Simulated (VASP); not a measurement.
# Atoms in CoTe

CoTe (space group P6₃/mmc, No. 194), with a = 3.852 Å and c = 5.199 Å. This is the relaxed structure, by PBEsol in VASP.

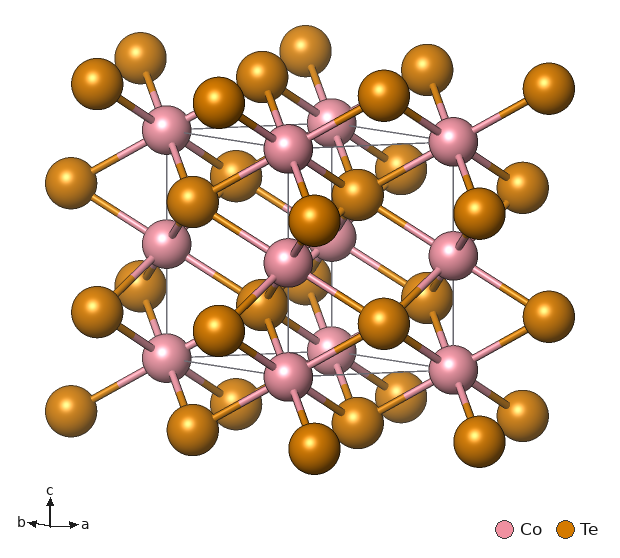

The frame is the conventional cell. Atoms beyond the cell are drawn where they complete the neighbours of those inside.

## Read from the plot

1. How many Te atoms surround each Co, and how are they arranged?
2. And seen from Te: to which atoms is it bound?
3. Which formula do these two numbers give?

## Answers

1. Six Te, at the corners of a distorted octahedron, 2.58 Å away.
2. To six Co.
3. Each Co has 6 bonds to Te and each Te has 6 to Co, so there is 6/6 = 1 Te for each Co: CoTe.

The run (VASP, cell relaxation, PBEsol, spin-polarised, CoTe, 4 atoms, k-mesh 10×10×8, cutoff 600 eV) took 10 min on 4 MPI ranks of Intel Xeon Platinum 8488C (Sapphire Rapids), shared host.
